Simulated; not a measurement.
# Charge state −1 of Ta_Si in SiC (P6_3mc), part 2 of 2

Aim: the structure, spin and electronic states of Ta_Si in SiC (P6_3mc) with charge −1. The model is a cell of 108 host atoms with 1 Si taken out and 1 Ta put in.

Plane-wave PAW DFT, r2SCAN; relaxation and single points of a defect supercell at fixed charge in a uniform background.

So far: Set-up; Geometry, r2SCAN.

## Step 2: Geometry, r2SCAN (continued)

Level of this step: plane-wave PAW DFT, r2SCAN; relaxation of all atoms of a defect supercell at fixed charge in a uniform background; PAW set soft_1.

The steps of the relaxation:

| step | energy less that of the first step (eV) | largest force component (eV/Å) |
| --- | --- | --- |
| 1 | 0.0000 | 6.0536 |
| 2 | -4.2501 | 1.2652 |
| 3 | -4.8821 | 2.6641 |
| 4 | -5.2448 | 0.2853 |
| 5 | -5.2549 | 0.1072 |
| 6 | -5.2565 | 0.0738 |
| 7 | -5.2578 | 0.0489 |
| 8 | -5.2584 | 0.0281 |
| 9 | -5.2587 | 0.0096 |

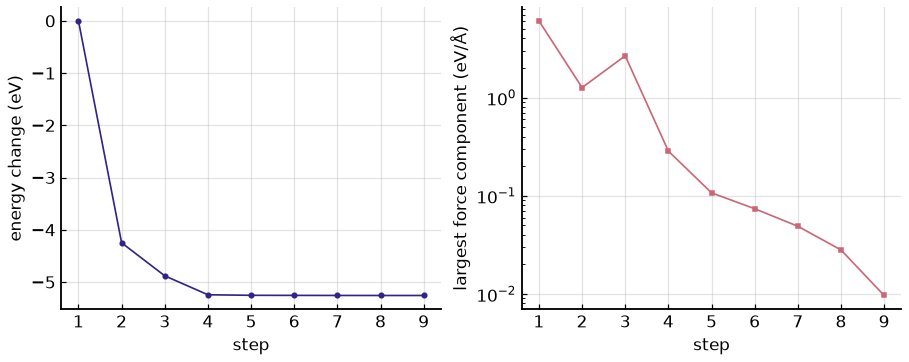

Energy and largest force along the relaxation.

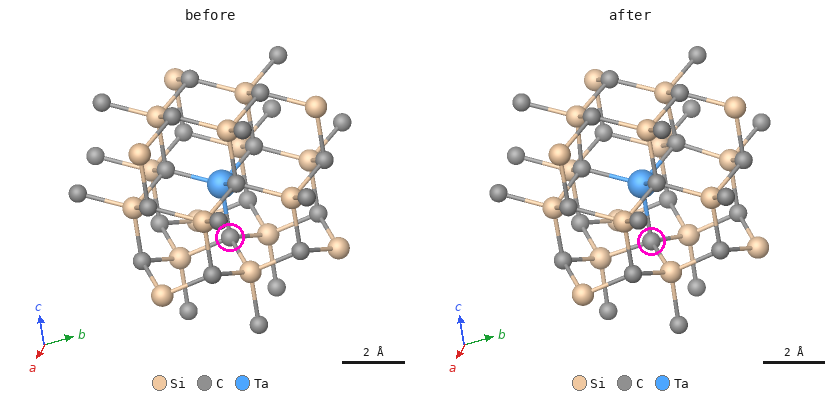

Before and after: the atoms that start within 5 Å of the centre. C104, which moves most, is ringed if it is among them.

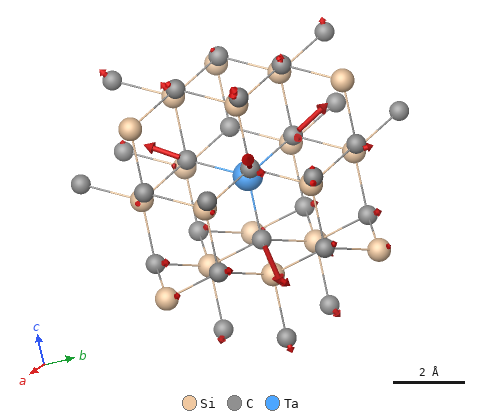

Displacements in the relaxation from the typed sites near the centre, exaggerated, the mean shift taken out; the longest in the cell stands for 0.17 Å.

The atoms that moved most (Å, from the sites as typed, ahead of the random displacement, the mean shift of all atoms taken out):

| atom | dx | dy | dz | length |
| --- | --- | --- | --- | --- |
| C104 | -0.033 | 0.019 | -0.170 | 0.174 |
| C71 | -0.131 | 0.081 | 0.061 | 0.166 |
| C59 | 0.011 | -0.132 | 0.066 | 0.148 |
| C107 | 0.117 | 0.057 | 0.068 | 0.147 |
| Si62 | -0.032 | 0.021 | -0.049 | 0.063 |
| Si50 | -0.029 | 0.005 | -0.035 | 0.045 |
| Si98 | -0.017 | 0.025 | -0.033 | 0.045 |
| Si77 | -0.023 | 0.033 | 0.002 | 0.041 |

The largest force component ends at 0.0096 eV/Å, within the tolerance of 0.02 eV/Å. The energy fell by 5.26 eV, counted from the randomly displaced start.

Neighbours of Ta101 at the end:

| atom | distance (Å) |
| --- | --- |
| C71 | 2.021 |
| C107 | 2.050 |
| C59 | 2.051 |
| C104 | 2.059 |
| Si65 | 3.086 |
| Si77 | 3.089 |
| Si53 | 3.095 |
| Si5 | 3.096 |
| Si63 | 3.099 |
| Si29 | 3.114 |
| Si89 | 3.114 |
| Si50 | 3.115 |
| Si98 | 3.115 |
| Si62 | 3.122 |
| Si51 | 3.133 |
| Si99 | 3.134 |

## Step 3: Levels and charges at this geometry

Defect states can disperse in a cell of this size, so the energy is taken again at a 2×2×2 shifted mesh, on the relaxed structure. This run also reports how far each state near the gap is spread, and the spin density at the nuclei.

The sampling is now a 2×2×2 shifted mesh.

The input, qm1_M2.point/input.yaml:

```yaml
crystal:
  checkpoint: "../qm1_M2.relax.run"
  host: checkpoint
total_charge: -1
basis:
  ecutwfc: 500
  xc_grid: 2
hamiltonian:
  xc: r2scan
  pseudopotentials: { kind: paw, paw: { folder: soft_1 } }
kpoints:
  mp_grid: { grid: [2, 2, 2], shift: [0.5, 0.5, 0.5] }
magnetization:
  spin_polarized: true
  initial_magnetization: 2
  spin_locking: { lock_magnetization: hard }
scf:
  occupations: { method: fermi_dirac, width: 0.01 }
  max_iter: 80
output:
  forces: true
  eigenvalues: true
  charged_corrections:
    epsilon: [7.09, 7.09, 7.35]
    static_epsilon: [10.43, 10.43, 10.95]
    defect_position: [0.666667, 0.666667, 0.499722]
  eigenstates: { localisation: true }
  populations: true
  efg: {}
checkpoint:
  read: "../qm1_M2.relax.run"
  write: "../qm1_M2.point.run"
  compress: false
  write_wavefunctions: false
  write_every: 100000
```

On the command line:

```
dft run input.yaml --threads 4 --pin off --max-ram 15073MiB --backend cpu --events-out ev --progress --plain --runs-dir out
```

Numbers of over 12 decimals in the logs are rounded to 6 here.

Output:

```text
[...]
crystal.checkpoint: the structure is that of <dir>, a `relax` run, at its step 9: its result, under r2scan at a charge of -1 e; 108 atoms read, 0 with a starting moment; crystal.structure_sha256 for this input is
Ta: output.efg is read without spin–orbit coupling, which moves field gradients at and beside such atoms by some per cent and up to a factor of two; PAW files take it under magnetization.noncollinear and magnetization.spin_orbit
[...]
Crystal: 108 atoms, lattice volume = 1116.095 Å³
Basis set: ecut = 500 eV, 28399 PW (Γ), exchange–correlation on 144×144×240 points (8 copies of the dense FFT grid, shifted against one another)
Bands: 330, of which v1, the nominal top of the filled ones, is band 221 counted from 1 (220 counted from 0)
Symmetry: 1 space group operations
[...]
k-points: 4 of 8 (time reversal used)
[...]
Stability of the state it starts from, as read at its close in the collinear treatment: not read, because the mixer in use, unlike msr1, does not test its closes by its own steps (another_mixer); its run was given moments
Starting moments: Σ|m| = 2 μB on 108 of 108 sites; this step starts from the density that it was given
[...]
SCF iter  15: F=-57422.378432 eV  HF=-57422.378432 eV  |F-HF|=1.16e-10  |Δ(HF+E_count)|=   3.06e-9  Δρ=5.13e-7 (↑5.13e-7 ↓2.81e-7)  dr2=3.91e-9  dr2_τ=7.48e-11  dr2_m=4.18e-10  M=2.000 μB ∫|m|=2.151 μB  ethr=1.18e-12  ⟨swp⟩=3.0  Hψ=6194  notcnv=0
SCF 1 converged in 15 iterations: F = -57422.378432 eV  dr2 = 3.91e-9
[...]
this state was not tested for a lower state beside it, because the mixer in use, unlike msr1, does not test its closes by its own steps (another_mixer; see scf.mixing.algorithm and scf.lower_state_search)
SCF converged after 15 iterations
Magnetization: 2.0000 μB (222.0000 up, 220.0000 down)
Absolute magnetization: 2.1543 μB (∫|ρ↑−ρ↓|, with the PAW one-centre terms)
[...]
Per-site moments (μB) at R_I (Å): [(0.00118078, 0.776470), (0.00235191, 0.775706), (0.00411928, 0.775686), [... 105 left out ...]
Free energy (F): -57422.378432 eV
[...]
Internal energy: -57422.372661 eV  (E = F + TS)
E sigma→0 (E₀):  -57422.375546 eV
Entropy (-TS):   -0.005771 eV (-0.053 meV/atom)
Fermi energy:    12.124503 (↑ 12.125926, ↓ 10.814820) eV
[...]
--- Forces (eV/Å), atoms counted from 1 ---
  atom   1  Si     0.06489482    -0.03355939     0.02243058
  atom   2  Si    -0.02118642     0.02276936     0.07025638
  [... 2 atoms left out ...]
  atom   5  Si     0.00821391    -0.06713972     0.00868342
  [... 23 atoms left out ...]
  atom  29  Si     0.16605932     0.00443001     0.21275177
  [... 20 atoms left out ...]
  atom  50  Si    -0.01475881     0.14558530     0.05759798
  [... 2 atoms left out ...]
  atom  53  Si     0.02120287     0.01429938     0.02079685
  [... 5 atoms left out ...]
  atom  59  C     -0.08698521    -0.00091967     0.04536865
  [... 11 atoms left out ...]
  atom  71  C     -0.20102641     0.05087767    -0.06387920
  [... 17 atoms left out ...]
  atom  89  Si     0.10713516    -0.14574950     0.20468473
  [... 11 atoms left out ...]
  atom 101  Ta     0.07188814    -0.04760207    -0.20951654
  [... 2 atoms left out ...]
  atom 104  C      0.13058032    -0.04352779    -0.17447853
  [... 2 atoms left out ...]
  atom 107  C      0.02037760     0.09269297     0.00667066
  [... 1 atom left out ...]
  max |Σ_I F_I| component: 6.78e-2 eV/Å
--- PAW observables at the nuclei: V_zz in 10²¹ V/m², potentials from the cell's mean, atoms counted from 1 ---
  [... 8 lines on atoms farther from the defect left out ...]
  atom   5  Si V_zz =    -0.863727   η = 0.2423   by run symmetry: allowed
            electrostatic potential = -1361.767845 V   contact ρ = 12850.662414 e/Å³   contact ρ_s (e/Å³): all electrons +0.180417, valence +0.177534
  [... 46 lines on atoms farther from the defect left out ...]
  atom  29  Si V_zz =    -0.684192   η = 0.3518   by run symmetry: allowed
[...]
atom  50  Si V_zz =    -0.796465   η = 0.5127   by run symmetry: allowed
[...]
atom  53  Si V_zz =    -0.841322   η = 0.1841   by run symmetry: allowed
[...]
atom  59  C  V_zz =    -1.556938   η = 0.1894   by run symmetry: allowed
[...]
atom  71  C  V_zz =    -1.858068   η = 0.1022   by run symmetry: allowed
[...]
atom  89  Si V_zz =    -0.704174   η = 0.4372   by run symmetry: allowed
[...]
atom 101  Ta V_zz =    +8.864109   η = 0.9300   by run symmetry: allowed
[...]
atom 104  C  V_zz =    -1.570880   η = 0.1226   by run symmetry: allowed
[...]
atom 107  C  V_zz =    -1.567957   η = 0.1907   by run symmetry: allowed
[...]
F Makov-Payne    = n/a  (the rows are of the electrons' constant alone; dft place-levels tells what screens the charge)
[...]
--- Band table (eV; the first three rows and the last of 8) ---
[...]
[... further k-points left out ...]
--- Löwdin populations: 108 sites ---
  site symbol       q [e]    m [muB]
     0     Si      2.9396     0.0056
     1     Si      2.9441     0.0103
  [... 2 atoms left out ...]
     4     Si      2.9645     0.0313
  [... 23 atoms left out ...]
    28     Si      2.9645     0.0322
  [... 20 atoms left out ...]
    49     Si      2.9520     0.0352
  [... 2 atoms left out ...]
    52     Si      2.9647     0.0316
  [... 5 atoms left out ...]
    58      C      4.9477    -0.0140
  [... 11 atoms left out ...]
    70      C      4.9497    -0.0156
  [... 17 atoms left out ...]
    88     Si      2.9642     0.0329
  [... 11 atoms left out ...]
   100     Ta     12.0198     0.8465
  [... 2 atoms left out ...]
   103      C      4.9602    -0.0078
  [... 2 atoms left out ...]
   106      C      4.9464    -0.0139
  [... 1 atom left out ...]
  spilling = 0.010329 (of n_electrons = 442.000000)
```

The job ended after 11 min (4 threads of Arm Neoverse V1, shared host; peak memory 9.3 GiB; 41 min of CPU time).

The column dr2 measures how far the density is from self-consistency, as an energy; F and HF (Harris–Foulkes) agree once it is small.

Under r2SCAN at a 2×2×2 shifted mesh the largest force component on this structure is 0.22 eV/Å, so it isn't at rest in these settings.

From eigenstates.tsv, first k-point; energies on the run's zero. The participation number counts the atoms that a state is spread over, of 108; bands count from 0.

| spin | band | energy (eV) | occupation | participation | largest share on | share |
| --- | --- | --- | --- | --- | --- | --- |
| down | 214 | 8.933 | 1.00 | 62.8 | C71 | 0.05 |
| down | 215 | 8.983 | 1.00 | 49.2 | C71 | 0.06 |
| down | 216 | 9.094 | 1.00 | 69.4 | C59 | 0.03 |
| down | 217 | 9.111 | 1.00 | 57.7 | C104 | 0.06 |
| down | 218 | 9.155 | 1.00 | 73.6 | C47 | 0.03 |
| down | 219 | 9.289 | 1.00 | 81.1 | C58 | 0.02 |
| down | 220 | 12.252 | 0.00 | 67.9 | Ta101 | 0.07 |
| down | 221 | 12.336 | 0.00 | 87.6 | Ta101 | 0.04 |
| down | 222 | 12.588 | 0.00 | 66.7 | Ta101 | 0.07 |
| down | 223 | 12.619 | 0.00 | 55.1 | Ta101 | 0.09 |
| down | 224 | 12.829 | 0.00 | 70.5 | Ta101 | 0.07 |
| up | 216 | 9.070 | 1.00 | 73.2 | Ta101 | 0.03 |
| up | 217 | 9.092 | 1.00 | 64.5 | C104 | 0.04 |
| up | 218 | 9.138 | 1.00 | 77.1 | C9 | 0.02 |
| up | 219 | 9.274 | 1.00 | 81.3 | C58 | 0.02 |
| up | 220 | 12.005 | 1.00 | 8.0 | Ta101 | 0.34 |
| up | 221 | 12.114 | 0.77 | 51.4 | Ta101 | 0.09 |
| up | 222 | 12.332 | 0.00 | 31.1 | Ta101 | 0.15 |
| up | 223 | 12.435 | 0.00 | 13.2 | Ta101 | 0.26 |
| up | 224 | 12.666 | 0.00 | 57.2 | Ta101 | 0.09 |
| up | 225 | 12.716 | 0.00 | 31.7 | Ta101 | 0.15 |
| up | 226 | 12.850 | 0.00 | 31.9 | Ta101 | 0.15 |

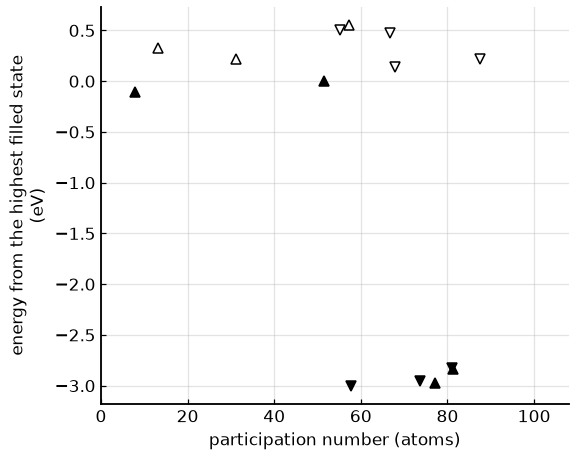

States next to the filling edge at the first k-point: energy against spread. Filled marks are occupied, open marks empty; triangles up and down are the spins.

Löwdin populations of the atoms near the centre, and their excess over far atoms of the same element, which can also hold differences between inequivalent host sites (the log counts sites from 0):

| atom | distance from the centre (Å) | electrons | excess |
| --- | --- | --- | --- |
| Ta101 | 0.03 | 12.020 | - |
| C59 | 2.03 | 4.948 | -0.036 |
| C107 | 2.04 | 4.946 | -0.037 |
| C71 | 2.05 | 4.950 | -0.034 |
| C104 | 2.06 | 4.960 | -0.023 |
| Si89 | 3.08 | 2.964 | 0.016 |
| Si29 | 3.09 | 2.965 | 0.016 |
| Si53 | 3.09 | 2.965 | 0.016 |

The largest moments in the atoms' spheres: Ta101 0.30, Si99 0.01, Si51 0.01, C71 -0.01, Si98 0.01, Si50 0.01 μB.

Contact couplings A = (2/3) μ0 ge μB gN μN ρs / (2S h), for each element's most abundant magnetic isotope:

| atom | isotope | distance from the centre (Å) | contact spin density (e/Å³) | A (MHz) |
| --- | --- | --- | --- | --- |
| Ta101 | 181Ta | 0.03 | -2.07 | -82.9 |
| Si99 | 29Si | 3.12 | 0.467 | -30.7 |
| Si51 | 29Si | 3.12 | 0.455 | -29.9 |
| C45 | 13C | 4.78 | 0.221 | 18.4 |
| C33 | 13C | 4.78 | 0.217 | 18.1 |
| Si89 | 29Si | 3.08 | 0.273 | -18.0 |
| Si29 | 29Si | 3.09 | 0.270 | -17.8 |
| C35 | 13C | 4.74 | 0.208 | 17.4 |
| C47 | 13C | 4.74 | 0.203 | 16.9 |
| Si77 | 29Si | 3.12 | 0.233 | -15.4 |

From the caveats of place-levels on the r2SCAN run of this state at a 2×2×2 shifted mesh, each cut to its opening words:

- charge −1 (2 μB): it parts from the run at its places by a charge that spreads by about 2.1 Å along one vector (1.4 Å or more is wide), by its potential at epsilon [7.09, 7.09, [...]
- charge −1 (2 μB): a band-filling correction moves a carrier to the host's band edge, which changes its energy by -0.207 eV
- charge −1 (2 μB): the host's ions (past the first shell or, of a walk that freed a part, those that it held) aren't shown at rest: they stand up to 0.059 Å off their sites, 1.36 [...]
- charge −1 (2 μB): its sublattices stand up to 0.0202 Å off the host's, which by the two runs' forces adds about +0.02 eV to its energy against the host's, and moves the band [...]
- charge −1 (2 μB): flagged: stability check not made

## Step 4: Outcome

```
charge                                                                 : −1
total moment                                                           : 2.00 μB, locked in the input
energy gained in the first finished relaxation of this state as set up : 5.26 eV, from the randomly displaced start
largest displacement from the ideal sites                              : 0.17 Å
neighbours of Ta101                                                    : C 2.02, C 2.05, C 2.05, C 2.06, Si 3.09, Si 3.09, Si 3.09, Si 3.10, Si 3.10, Si 3.11, Si 3.11, Si 3.11, Si 3.11, Si 3.12 Å
move of Ta101 off its site                                             : 0.03 Å
states at the filling edge                                             : filled in part
```

At charge −1 the cell relaxes by 5.26 eV from its start (a figure that depends in part on that start) in its first finished relaxation; after the last one (r2SCAN) atoms stand up to 0.17 Å from the ideal sites. place-levels (r2SCAN) holds charge −1 at 2 μB (lowest) and 0 μB (0.05 eV over the lowest), and puts (0/−1) at 2.39 eV (with band filling) above the valence top, with a gap of 2.37 eV. The energy fell by 5.259 eV from the randomly displaced start; against the sites as typed, C104 ends farthest off, by 0.17 Å, once the mean shift is taken out. Against a neutral run at the same places, place-levels reads the difference in charge as wide (2.13 Å where it is widest against the cell, wide from 1.39 Å); the carrier so read can be that of either run. Under r2SCAN at a 2×2×2 shifted mesh, some levels at the filling edge are filled in part, under a smearing of 0.01 eV. Under r2SCAN at a 2×2×2 shifted mesh, the place-levels run that reads this state adds a band-filling term of -0.21 eV, which it does where it finds carriers beyond a band edge of the host. Limits: r2SCAN makes the gap too small and tends to spread out bound carriers; spin–orbit coupling, which can matter with heavy atoms, is left out; force components of up to 0.22 eV/Å remain in a run at the final settings.

[Logs are printed without paths, hosts, clocks, repeated set-up lines and the standing remarks that a program may print on its own settings, such as how far it seeks lower states.]

[Hosts, paths, dates, database ids (printed as entryN), source tags and the programs' standing remarks are cut or masked in the printed files.]

[A defect's name tells the site on which it was built; relaxed atoms can leave that site.]

[For some hosts the program warned that the k-mesh of the response run may be too coarse for force constants and the static dielectric constant; such warnings are not shown here.]
